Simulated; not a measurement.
Run report: CH4BNOSi, single-point calculation

The run: single-point calculation of CH4BNOSi, multiplicity 9, SMILES N=C1OB1[SiH3]. Method and program: UHF, mp2/cc-pVTZ.

Some settings of this run were made unusual or wrong on purpose. The geometry comes from this level: PBE0-D4/def2-TZVP. Figures and captions count atoms from 1; the log counts them from 0 in places.

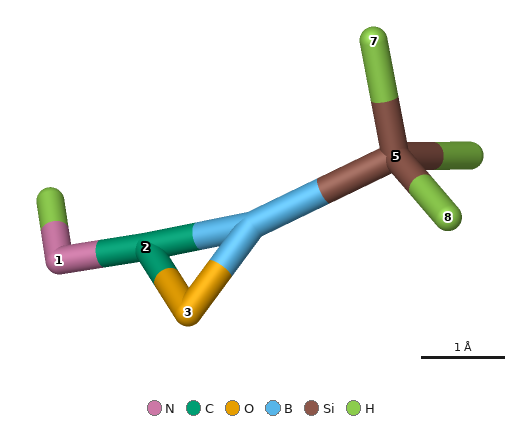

**Figure 1.** The structure (stick view, seen at a tilt; atoms are numbered from 1 in the order of the input). Bond lengths as drawn: B–C 1.49 Å, B–O 1.36 Å, B–Si 2.00 Å, C–N 1.24 Å, C–O 1.43 Å, H–N 1.02 Å and H–Si 1.48 to 1.49 Å.

### The input
```yaml
crystal:
  periodic: [false, false, false]
  atoms:
    - {symbol: N, position_ang: [2.379997, 1.379934, -0.798936]}
    - {symbol: C, position_ang: [1.412219, 0.643191, -0.552984]}
    - {symbol: O, position_ang: [1.192096, -0.682003, -1.035796]}
    - {symbol: B, position_ang: [0.220272, -0.191228, -0.216193]}
    - {symbol: Si, position_ang: [-1.525843, -0.774862, 0.573989]}
    - {symbol: H, position_ang: [2.277108, 2.272233, -0.321759]}
    - {symbol: H, position_ang: [-2.579297, 0.176293, 0.133343]}
    - {symbol: H, position_ang: [-1.876841, -2.152381, 0.146622]}
    - {symbol: H, position_ang: [-1.411212, -0.717476, 2.054614]}
basis:
  gaussian: {orbitals: cc-pVTZ}
magnetization: {spin_polarized: true, initial_magnetization: 8}
hamiltonian: {xc: {name: HF}}
correlation: {method: mp2}
accuracy: high
output: {forces: true}
```

Launched with:
```bash
dft run in.yaml --threads 2 --pin off --events-out ev --progress --plain --max-ram 4352MiB
```

### Log
```
Functional definition: HF
  name "HF"
  cite "Fock, Z. Phys. 61, 126 (1930) doi:10.1007/BF01340294"
  parent pbe
  exchange = exact_x
  correlation = 0
3702 factors; integrals over basis functions are off by at most 2.1e-8 eV
mean field evaluation 1: about -13115.3396 eV, gradient 2.3e1 eV
mean field evaluation 2: about -13115.3621 eV, gradient 2.3e1 eV
mean field evaluation 4: about -13121.8574 eV, gradient 6.3e0 eV
mean field evaluation 8: about -13123.7110 eV, gradient 1.1e0 eV
mean field evaluation 16: about -13123.9683 eV, gradient 4.5e-1 eV
mean field evaluation 32: about -13124.4853 eV, gradient 2.4e-5 eV
mean field evaluation 64: about -13123.1312 eV, gradient 3.9e0 eV
mean field evaluation 96: about -13122.3867 eV, gradient 6.1e0 eV
mean field evaluation 128: about -13124.4651 eV, gradient 1.2e0 eV
mean field evaluation 160: about -13124.0420 eV, gradient 1.1e-4 eV
mean field -13124.48525973 eV, -482.3159371995 hartree, gradient 2.0e-8 eV, S^2 20.049397; 14 other end points of the search recorded, 0 dependent functions left out
9 core orbitals not correlated: weight in the atoms' cores, before any rotation towards them, 1.000 or more for the frozen orbitals, at most 0.000 for the correlated occupied ones
reference -13124.48525973 eV, -482.3159371995 hartree; 17, 9 occupied and 184, 192 virtual orbitals, 3702 factors
second order -18.82768948 eV of doubles, -0.00000000 eV of singles
the calculation of the forces begins
Total energy: -13143.31294921 eV, -483.0078420260 hartree
Atom 0 at     2.379997     1.379934    -0.798936 Å, force     8.007818     7.073720    -1.580438 eV/Å
Atom 1 at     1.412219     0.643191    -0.552984 Å, force    -3.059097    -6.139763    -0.993947 eV/Å
Atom 2 at     1.192096    -0.682003    -1.035796 Å, force     2.708858     1.009330    -1.178967 eV/Å
Atom 3 at     0.220272    -0.191228    -0.216193 Å, force    -6.955309    -1.277625     3.636804 eV/Å
Atom 4 at    -1.525843    -0.774862     0.573989 Å, force    -0.945613     4.148428     2.505961 eV/Å
Atom 5 at     2.277108     2.272233    -0.321759 Å, force     0.633134     0.364440    -0.216338 eV/Å
Atom 6 at    -2.579297     0.176293     0.133343 Å, force    -0.018261     0.226994    -1.154642 eV/Å
Atom 7 at    -1.876841    -2.152381     0.146622 Å, force    -1.327220    -4.885854    -1.465155 eV/Å
Atom 8 at    -1.411212    -0.717476     2.054614 Å, force     0.955689    -0.519669     0.446722 eV/Å
Dipole moment:     0.768178     0.536318    -0.217868 e Å
```

### Outcome

| quantity | value |
| --- | --- |
| outcome | converged |
| total energy | −13143.3129 eV |
| mean-field energy | −13124.4853 eV |
| ⟨S²⟩ | 20.049 |
| SCF solution under orbital rotations | stable |
| largest force (length of the vector) | 10.801 eV/Å |
| dipole moment | 4.62 D |
| hardware | 2 threads of Intel Xeon, 11 GiB of memory available, shared host |
| wall time | 84 s (CPU time 2.7 min) |
| peak memory | 1.4 GiB |

The input was spoiled on purpose: spin. The program still converged, but the numbers can't be taken as results for the intended system.
